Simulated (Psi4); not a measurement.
**PBE/def2-SVP run of C4H5N (SMILES c1cc[nH]c1)**

Aim: the energy change on altering one bond length of C4H5N at PBE/def2-SVP, from 2 runs. 

The calculation is run with Psi4 1.11.

**Measured values to compare with.**

NIST CCCBDB quotes, for the gas: dipole moment 1.84 D.

How close the calculation comes is told at the end.

## Step 1: Starting point

C4H5N has 10 atoms, charge 0, and is taken as a singlet. SMILES: `c1cc[nH]c1`. The coordinates come from a PBE0-D4/def2-TZVP relaxation.

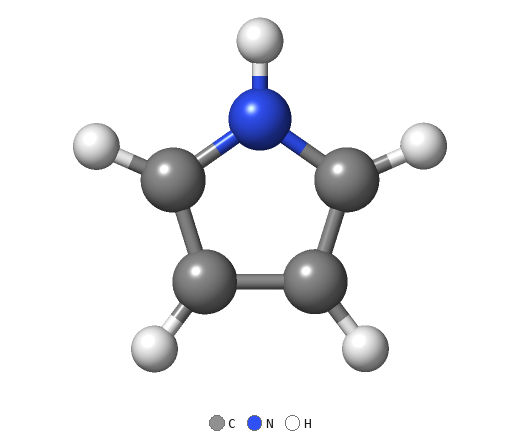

The structure, seen from a chosen angle (carbon grey, nitrogen blue, hydrogen white).

## Step 2: The energy at PBE/def2-SVP

The input, c4h5n.in:

```
memory 1600 MB

molecule molecule1 {
  C
  C 1 R2
  C 2 R3 1 A3
  N 3 R4 2 A4 1 D4
  C 4 R5 3 A5 2 D5
  H 1 R6 5 A6 4 D6
  H 2 R7 3 A7 4 D7
  H 3 R8 4 A8 5 D8
  H 4 R9 5 A9 1 D9
  H 5 R10 4 A10 9 D10

  R2 = 1.41651
  R3 = 1.371145
  A3 = 107.32524
  R4 = 1.363408
  A4 = 107.69373
  D4 = 0.00446
  R5 = 1.363405
  A5 = 109.96059
  D5 = -0.00479
  R6 = 1.078574
  A6 = 125.73119
  D6 = 179.99894
  R7 = 1.078561
  A7 = 125.74005
  D7 = -179.99338
  R8 = 1.077875
  A8 = 121.34147
  D8 = -179.99619
  R9 = 1.003068
  A9 = 125.02304
  D9 = -179.99835
  R10 = 1.078006
  A10 = 121.33482
  D10 = -0.00113
  units angstrom
  symmetry c1
  no_reorient
  no_com
}

set {
  basis def2-SVP
  puream true
  e_convergence 1e-09
  d_convergence 1e-08
  scf_type pk
  dft_radial_points 99
  dft_spherical_points 590
}

e_tot, wfn = energy('pbe', return_wfn=True)
oeprop(wfn, 'DIPOLE', 'MAYER_INDICES', 'WIBERG_LOWDIN_INDICES', title='PBE')
print_variables()
```

Launch:

```bash
$ psi4 c4h5n.in c4h5n.out -n 1
```

c4h5n.out:

```text
Psi4 1.11 release

   => Loading Basis Set <=

    Name: DEF2-SVP
    Role: ORBITAL
    Keyword: BASIS

         ---------------------------------------------------------
                                   SCF
                              RKS Reference
                        1 Threads,   1525 MiB Core
         ---------------------------------------------------------

  ==> Geometry <==

    Molecular point group: c1
    Full point group: C1

    Geometry (in Angstrom), charge = 0, multiplicity = 1:

       Center              X                  Y                   Z               Mass
    ------------   -----------------  -----------------  -----------------  -----------------
         C           -0.000037212786     0.978334994025    -0.708254366436    12.000000000000
         C           -0.000037212786     0.978334994025     0.708255633564    12.000000000000
         C           -0.000037212786    -0.330600755524     1.116576358703    12.000000000000
[... 6 lines of this table left out ...]
         H            0.000081217919    -0.762923730973    -2.104067267767     1.007825032230

  Running in c1 symmetry.

  Rotational constants: A =      0.30879  B =      0.30400  C =      0.15319 [cm^-1]
  Rotational constants: A =   9257.33911  B =   9113.57126  C =   4592.44632 [MHz]
  Nuclear repulsion =  161.734891903908675

[... 72 lines left out ...]
    Weights Tolerance      =       1.00E-15
[... 50 lines left out ...]
   @RKS iter   1:  -209.28108695071788    3.58288e-01   9.41334e-03 DIIS/ADIIS
[... 2 lines left out ...]
   @RKS iter   4:  -209.73894181649308    4.01763e-03   1.77327e-03 DIIS/ADIIS
[... 2 lines left out ...]
   @RKS iter   7:  -209.75457071235792   -8.22298e-05   9.75146e-06 DIIS
[... 2 lines left out ...]
   @RKS iter  10:  -209.75457114199338   -8.23093e-11   1.72543e-08 DIIS
[... 2 lines left out ...]
  Energy and wave function converged.
[... 36 lines left out ...]
    Nuclear Repulsion Energy =            161.7348919039086752
[... 2 lines left out ...]
    DFT Exchange-Correlation Energy =     -30.2126389295755899
[... 2 lines left out ...]
    Total Energy =                       -209.7545711419947452
[... 16 lines left out ...]
 Dipole Z            :          0.0001560           -0.0001556            0.0000004
[... 19 lines left out ...]
 Dipole Z            :          0.0001560           -0.0001556            0.0000004
[... 74 lines left out ...]
  Variable Map:
  ----------------------------------------------------------------------------
  "CURRENT ENERGY"              =>    -209.754571141995
  "CURRENT REFERENCE ENERGY"    =>    -209.754571141995
  "DD SOLVATION ENERGY"         =>       0.000000000000
  "DFT FUNCTIONAL TOTAL ENERGY" =>    -209.754571141995
  "DFT TOTAL ENERGY"            =>    -209.754571141995
  "DFT VV10 ENERGY"             =>       0.000000000000
  "DFT XC ENERGY"               =>     -30.212638929576
  "GRID ELECTRONS ALPHA"        =>      17.999999898899
  "GRID ELECTRONS BETA"         =>      17.999999898899
  "GRID ELECTRONS TOTAL"        =>      35.999999797799
  "NUCLEAR REPULSION ENERGY"    =>     161.734891903909
  "ONE-ELECTRON ENERGY"         =>    -602.432442219621
  "PCM POLARIZATION ENERGY"     =>       0.000000000000
  "PE ENERGY"                   =>       0.000000000000
  "SCF ITERATION ENERGY"        =>    -209.754571141995
  "SCF ITERATIONS"              =>      12.000000000000
  "SCF TOTAL ENERGY"            =>    -209.754571141995
  "TWO-ELECTRON ENERGY"         =>     261.155618103293
  "XC GRID RADIAL POINTS"       =>      99.000000000000
  "XC GRID SPHERICAL POINTS"    =>     590.000000000000
  "XC GRID TOTAL POINTS"        =>  546229.000000000000

  Array Variable Map:
  ----------------------------------------------------------------------------
  "CURRENT DIPOLE"              =>       0.000101625426 ... 0.000000366782 1 by 3
  "PBE DIPOLE"                  =>       0.000101625426 ... 0.000000366782 1 by 3
  "SCF DIPOLE"                  =>       0.000101625426 ... 0.000000366782 1 by 3
  "SCF TOTAL ENERGIES"          =>    -209.639375411149 ... -209.754571141995 1 by 13

    Psi4 run time: 0:00:23.23
```

Wall time 25 s (1 thread of Intel Xeon Platinum 8488C (Sapphire Rapids), shared host); peak memory 0.84 GiB.

## Step 3: The distorted shape, same level

The input, c4h5n.py:

```python
import psi4

psi4.set_memory('1600 MB')
psi4.set_num_threads(1)
psi4.core.set_output_file('output.dat', False)

geom = psi4.geometry("""
0 1
C
C 1 1.41651
C 2 1.371145 1 107.32524
N 3 1.363408 2 107.69373 1 0.00446
C 4 1.363405 3 109.96059 2 -0.00479
H 1 2.3729 5 125.73118 4 179.99894
H 2 1.078561 3 125.74005 4 -179.99338
H 3 1.077875 4 121.34147 5 -179.99619
H 4 1.003068 5 125.02304 1 -179.99835
H 5 1.078006 4 121.33482 9 -0.00113
symmetry c1
no_reorient
no_com
""")

options = {'basis': 'def2-SVP', 'puream': True, 'e_convergence': 1e-09, 'd_convergence': 1e-08, 'scf_type': 'pk', 'dft_radial_points': 99, 'dft_spherical_points': 590}
psi4.set_options(options)

e_tot, wfn = psi4.energy("pbe", return_wfn=True)
psi4.oeprop(wfn, "LOWDIN_CHARGES", "QUADRUPOLE", "WIBERG_LOWDIN_INDICES")
print(f'pbe energy: {e_tot:.10f} Eh')
```

Launch:

```bash
$ python c4h5n.py
```

output.dat:

```text
=> Loading Basis Set <=

    Name: DEF2-SVP
    Role: ORBITAL
    Keyword: BASIS

         ---------------------------------------------------------
                                   SCF
                              RKS Reference
                        1 Threads,   1525 MiB Core
         ---------------------------------------------------------

  ==> Geometry <==

    Molecular point group: c1
    Full point group: C1

    Geometry (in Angstrom), charge = 0, multiplicity = 1:

       Center              X                  Y                   Z               Mass
    ------------   -----------------  -----------------  -----------------  -----------------
         C           -0.000036719398     0.962784307915    -0.696559958407    12.000000000000
         C           -0.000036719398     0.962784307915     0.719950041593    12.000000000000
         C           -0.000036719398    -0.346151441634     1.128270766731    12.000000000000
[... 6 lines of this table left out ...]
         H            0.000081711307    -0.778474417083    -2.092372859738     1.007825032230

  Running in c1 symmetry.

  Rotational constants: A =      0.30718  B =      0.26846  C =      0.14326 [cm^-1]
  Rotational constants: A =   9209.08918  B =   8048.09856  C =   4294.77030 [MHz]
  Nuclear repulsion =  158.383355737247399

[... 122 lines left out ...]
   @RKS iter SAD:  -209.43542578619986   -2.09435e+02   0.00000e+00
[... 3 lines left out ...]
   @RKS iter   4:  -209.34506130499497   -2.66071e-03   4.80486e-03 DIIS/ADIIS
[... 3 lines left out ...]
   @RKS iter   8:  -209.57541434968155   -7.58269e-03   2.91823e-04 DIIS/ADIIS
[... 3 lines left out ...]
   @RKS iter  12:  -209.57613567752782   -5.80370e-06   9.48720e-06 DIIS
[... 3 lines left out ...]
   @RKS iter  16:  -209.57613645834343   -2.78533e-12   2.67696e-09 DIIS
[... 37 lines left out ...]
    Nuclear Repulsion Energy =            158.3833557372473990
[... 3 lines left out ...]
    Empirical Dispersion Energy =           0.0000000000000000
[... 17 lines left out ...]
 Dipole Y            :         -2.1413864            0.9367387           -1.2046477
[... 19 lines left out ...]
 Dipole Z            :          1.0069660           -0.6746609            0.3323051
[... 14 lines left out ...]
       3     C     3.01832  3.01832  0.00000 -0.03665
[... 6 lines of this table left out ...]
      10     H     0.48805  0.48805  0.00000  0.02390

  Total alpha = 18.00000, Total beta = 18.00000, Total charge = -0.00000

  Wiberg Bond Indices using Orthogonal Lowdin Orbitals:

  Irrep: 1 Size: 10 x 10

                 1                   2                   3                   4                   5

    1     0.00000000000000     1.39342967046356     0.12131323351363     0.14614835617286     1.61274431432158
    2     1.39342967046356     0.00000000000000     1.55189150609544     0.14577836094449     0.12204433998432
    3     0.12131323351363     1.55189150609544     0.00000000000000     1.30935405151960     0.20314782385716
[... 6 lines of this table left out ...]
   10     0.05961558293710     0.01267308072575     0.01635251143006     0.03960724664186     0.95209705237011

                 6                   7                   8                   9                  10

    1     0.83030461948351     0.05144596778493     0.01281876554762     0.01491140452885     0.05961558293710
    2     0.04842084415096     0.94003656168251     0.05764288886186     0.01599991083387     0.01267308072575
    3     0.02955543597171     0.06103895403133     0.95120014504272     0.05555160426412     0.01635251143006
[... 6 lines of this table left out ...]
   10     0.00432353195142     0.00105464011637     0.00124718232687     0.00426795877079     0.00000000000000

  Atomic Valences:

 #  #
 Irrep: 1
      1:    4.242731914753647
      2:    4.287917163742779
      3:    4.299405265725773
      4:    3.993508347668626
      5:    4.317136724261511
      6:    1.001024965563297
      7:    1.088822623790197
      8:    1.090760646383233
      9:    1.133501196921754
     10:    1.091238787270332
```

The script printed:

```text
pbe energy: -209.5761364583 Eh
```

It took 30 s on 1 thread of Intel Xeon Platinum 8488C (Sapphire Rapids), shared host; peak memory 0.82 GiB.

## Step 4: Summary of results

Level: PBE/def2-SVP.

| quantity | value |
| --- | --- |
| first shape: total energy | -209.75457 Eh |
| first shape: dipole moment | 2.04 D |
| first shape: HOMO energy | -4.96 eV |
| first shape: LUMO energy | 0.36 eV |
| first shape: HOMO–LUMO gap | 5.33 eV |
| distorted shape: total energy | -209.57614 Eh |
| distorted shape: dipole moment | 3.18 D |
| distorted shape: HOMO energy | -5.33 eV |
| distorted shape: LUMO energy | -3.92 eV |
| distorted shape: HOMO–LUMO gap | 1.41 eV |
| energy change with the C1–H6 bond stretched from 1.079 to 2.373 Å | 4.855 eV |

**Reading.** One bond (distorted shape) is far stretched, which a spin-restricted single reference describes badly; a broken-symmetry solution may lie lower. With the C1–H6 bond stretched from 1.079 to 2.373 Å the energy rises by 4.86 eV (468 kJ/mol). The first shape isn't relaxed at this level, so the change isn't measured from a minimum. A restricted reference can't describe the breaking bond well at this length. The measured dipole moment is 1.84 D (NIST CCCBDB); the computed value is 0.20 D (11 %) too high.
